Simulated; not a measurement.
## Run report: CO, single-point calculation

The run: single-point calculation of CO (molecule in a box, 2 atoms in the cell). Method and program: DFT PBE+D3(BJ), scalar-relativistic, plane waves, PAW, no spin polarisation.

The structure derives from an entry of the Crystallography Open Database. It belongs to a series of runs on one base structure; here: the molecular layer at its places in the relaxed adsorbed structure.

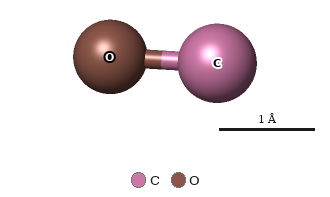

**Figure 1.** The structure (ball-and-stick view of the molecule without its box, seen at a tilt). Bond lengths as drawn: C–O 1.14 Å.

### Input file
```yaml
crystal:
  lattice:
    - [8.0601468051, 0.0, 0.0]
    - [-4.0300734025, 6.9802918914, 0.0]
    - [0.0, 0.0, 26.3231764426]
  atoms:
    - { symbol: C, position: [0.8333333333, 0.6666666667, 0.6892480895] }
    - { symbol: O, position: [0.8333333333, 0.6666666667, 0.7323757075] }
basis:
  ecutwfc: 420
kpoints:
  mp_grid: { grid: [3, 3, 1] }
hamiltonian:
  xc: pbe
  dispersion: d3bj
scf:
  occupations: { method: gaussian, width: 0.1 }
output:
  forces: true
  eigenvalues: true
  write_density: true
  volumetric_format: npy
efield:
  axis: 3
  dipole_correction: true
  ramp_width: 0.04
```

Machine: 4 threads of Intel Xeon @ 2.70GHz, 189 GiB of memory available, shared host.

Launched with:
```bash
dft run input.yaml --threads 4 --pin off --max-ram 10240MiB --backend cpu --events-out ev --progress --plain --runs-dir out
```

### Log
```
Engine: dft, x86_64-unknown-linux-gnu
Pseudopotentials: kind: paw
Pseudopotential: C, paw, valence charge 4, recommended cutoff 420 eV (normal), C.paw
Pseudopotential: O, paw, valence charge 6, recommended cutoff 420 eV (normal), O.paw
Functional definition: PBE
  parameter kappa = 0.804
  parameter beta = 0.06672455060314922
  exchange = pbe_x(kappa = kappa, mu = beta*pi^2/3)
  correlation = pbe_c(beta = beta)
Crystal: 2 atoms, lattice volume = 1480.999 Å³
Basis set: ecut = 420 eV, 29049 PW (Γ), exchange–correlation on 108×108×360 points (8 copies of the dense FFT grid, shifted against one another)
Bands: 9, of which v1, the nominal top of the filled ones, is band 5 counted from 1 (4 counted from 0)
Symmetry: 12 space group operations
Space group: P6mm (ITA 183), of the structure as read, at distance tolerance 1.1e-4 Å
k-points: 3 of 9
Non-local potential: C, projectors of the file, l = 0: 2, l = 1: 2, l = 2: 1
Non-local potential: O, projectors of the file, l = 0: 2, l = 1: 2, l = 2: 1
PAW form: soft (Blöchl's): semilocal exchange-correlation on the pseudo side does not see the compensation charge
PAW one-centre angular grid: C, 110 points (default); XC on 64 Gauss nodes
PAW one-centre angular grid: O, 110 points (default); XC on 64 Gauss nodes
Initial density: superposition of atomic densities (neutral atoms: chi_scale 0, normalization atom), corrected by the library's trained network
Initial wavefunctions: pseudopotential atomic-orbital guess
Functional: x = pbe(κ = 0.804, μ = 0.2195149727645171), c = pbe(β = 0.06672455060314922)
SCF iter   1: F=—  HF=-816.615106 eV  |F-HF|=—  |Δ(HF+E_count)|=         —  Δρ=1.24e-3  dr2=1.84e-2  ethr=1.77e-3  p=-0.018 e·Å  D=-2.22e-3 V/Å  ΔV_dip=0.06 eV  dr2_dipole=4.53e-4  V_vac-E_F(+/−)=5.62/5.56 eV  ⟨swp⟩=6.7  Hψ=216  notcnv=0
efield: sawtooth ramp at fractional position 0.1908 (placed from the atoms, in the widest stretch of the axis that holds none; the zero of the levels goes with the place), width 0.0400; the density the first Hamiltonian is built on has a dipole p = -0.018 e·Å; the dipole correction subtracts the counter field D = -2.22e-3 V/Å, which shifts the + side's vacuum level by +0.06 eV against the − side's; the planar-averaged density in the ramp window peaks in size at 4.7e-7 e/Å³
preconditioner: auto → Resta (q_TF=auto, 1.186 Å⁻¹)  ε∞=1.1  [insulator: Δε(μ)=6.961 eV  Ē_g=10.594 eV  σ=0.100 eV  W_gap=1.00  n_scr=50 (ndim 8)  ℏωp=2.7 eV  f_vac=0.931  D(μ)=0.00/eV (n_scr^D=0)  ε∞_Penn≈1.1  vacuum switching on, ρ_ref=8.1e-3 e/Å³]
SCF iter   2: F=—  HF=-816.620801 eV  |F-HF|=—  |Δ(HF+E_count)|=   5.70e-3  Δρ=1.10e-3  dr2=1.69e-2  ethr=1.84e-4  p=0.024 e·Å  D=2.99e-3 V/Å  ΔV_dip=-0.08 eV  dr2_dipole=1.29e-5  V_vac-E_F(+/−)=5.57/5.65 eV  ⟨swp⟩=2.0  Hψ=77  notcnv=0
SCF iter   3: F=—  HF=-816.617946 eV  |F-HF|=—  |Δ(HF+E_count)|=   2.86e-3  Δρ=2.73e-4  dr2=7.32e-4  ethr=1.69e-4  p=0.018 e·Å  D=2.15e-3 V/Å  ΔV_dip=-0.06 eV  dr2_dipole=4.29e-5  V_vac-E_F(+/−)=5.60/5.65 eV  ⟨swp⟩=2.0  Hψ=42  notcnv=0
SCF iter   4: F=—  HF=-816.619724 eV  |F-HF|=—  |Δ(HF+E_count)|=   1.78e-3  Δρ=5.29e-5  dr2=2.04e-5  ethr=7.32e-6  p=0.035 e·Å  D=4.33e-3 V/Å  ΔV_dip=-0.11 eV  dr2_dipole=1.19e-6  V_vac-E_F(+/−)=5.57/5.68 eV  ⟨swp⟩=3.3  Hψ=53  notcnv=0
SCF iter   5: F=—  HF=-816.620077 eV  |F-HF|=—  |Δ(HF+E_count)|=   3.53e-4  Δρ=1.12e-5  dr2=8.05e-7  ethr=2.04e-7  p=0.039 e·Å  D=4.79e-3 V/Å  ΔV_dip=-0.13 eV  dr2_dipole=1.19e-8  V_vac-E_F(+/−)=5.56/5.69 eV  ⟨swp⟩=2.3  Hψ=51  notcnv=0
SCF iter   6: F=-816.620106 eV  HF=-816.620105 eV  |F-HF|=1.69e-7  |Δ(HF+E_count)|=   2.87e-5  Δρ=1.73e-6  dr2=1.65e-8  ethr=1.00e-9  p=0.040 e·Å  D=4.85e-3 V/Å  ΔV_dip=-0.13 eV  dr2_dipole=4.05e-12  V_vac-E_F(+/−)=5.56/5.69 eV  ⟨swp⟩=17.3  Hψ=235  notcnv=0
SCF 1 converged in 6 iterations: F = -816.620106 eV  dr2 = 1.65e-8
  greatest PAW one-centre occupation: 0.895 electrons in one spin orbital (limit 2), on the O atom at site 1 (counted from 0), in its partial waves of l = 0
```

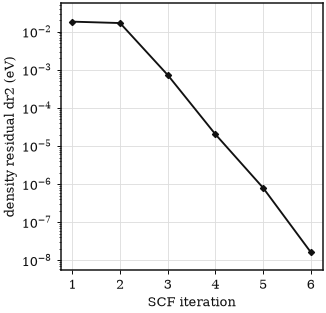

**Figure 2.** Convergence of the self-consistent field: density residual dr2 against the SCF iteration. The residual falls at every step.

```
SCF converged after 6 iterations
Free energy (F): -816.620106 eV
Harris-Foulkes:  -816.620105 eV  (|F-HF|=1.69e-7)
Internal energy: -816.620106 eV  (E = F + TS)
E sigma→0 (E₀):  -816.620106 eV
Fermi energy:    -5.471813 eV
Dipole field:    D = 0.004848 V/Å  (p = 0.039679 e·Å, saw-weighted, corrected)
Work function:   Φ+ = 5.5628 eV   Φ− = 5.6904 eV
Levels:          The Fermi level and band energies are counted from a zero that moves with the ramp; work functions are not
--- Per-component energies (eV) ---
  E_band       = -151.102630
  E_kinetic    = 253.055652
  E_local      = -1810.164883  (includes V_loc(G=0)·N_el)
  E_nonlocal   = 77.846352
  E_hartree    = 758.411414
  E_xc         = -117.146385
  E_vxc        = -147.079383  (∫ρ·V_xc dr)
  E_paw        = -256.654285  (= ΣΔE_a)
  E_vpaw       = -41.579901  (= ΣTr[D̂ρ^β])
  E_aug_tail   = 0.002447  (compensation charges beyond the density's cutoff)
  E_efield     = 0.000096  (sawtooth field / dipole correction)
  E_vefield    = -0.005311  (∫n·V_field dr)
  E_ewald      = 278.041405
  E_disp       = -0.011920  (pairwise vdW)
  E_smearing   = -0.000000  (= −TS)
  E_closure    = -0.000000  (closes the sum)
  Σ components = -816.620106   (vs F -816.620106, Δ=0.00e0)
--- Forces (eV/Å), atoms counted from 1 ---
  atom   1  C      0.00000000     0.00000000    -0.00191410
  atom   2  O      0.00000000    -0.00000000     0.00201863
  max |Σ_I F_I| component: 1.05e-4 eV/Å
--- Band table (eV) ---
  k-point 0: bands = ["-29.1458", "-14.0488", "-11.7023", "-11.7023", "-8.9529", "-1.9721", "-1.9721", "-0.3722", "0.1642"]
  k-point 1: bands = ["-29.1457", "-14.0488", "-11.7022", "-11.7022", "-8.9525", "-1.9916", "-1.9760", "-0.0248", "0.5084"]
  k-point 2: bands = ["-29.1457", "-14.0488", "-11.7021", "-11.7021", "-8.9522", "-1.9893", "-1.9893", "0.6366", "0.6366"]
```

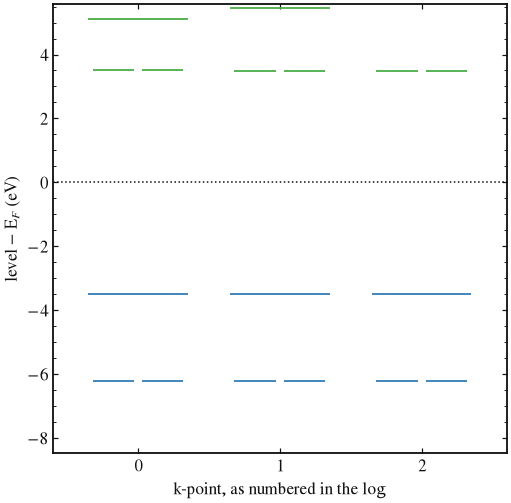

**Figure 3.** Kohn–Sham levels near the Fermi level (dotted) at the few k-points that the log prints; levels within 0.02 eV of each other stand side by side. Among these points the highest filled and lowest empty levels are 6.96 eV apart, which is the gap on the mesh.

### Summary

- outcome: converged
- electrons treated: 10
- free energy: −816.6201 eV
- Fermi energy: −5.472 eV
- gap on the k-point mesh: 6.96 eV
- largest force (length of the vector): 0.002 eV/Å
- wall time: 6.3 s (CPU time 20 s)
- peak memory: 1.1 GiB
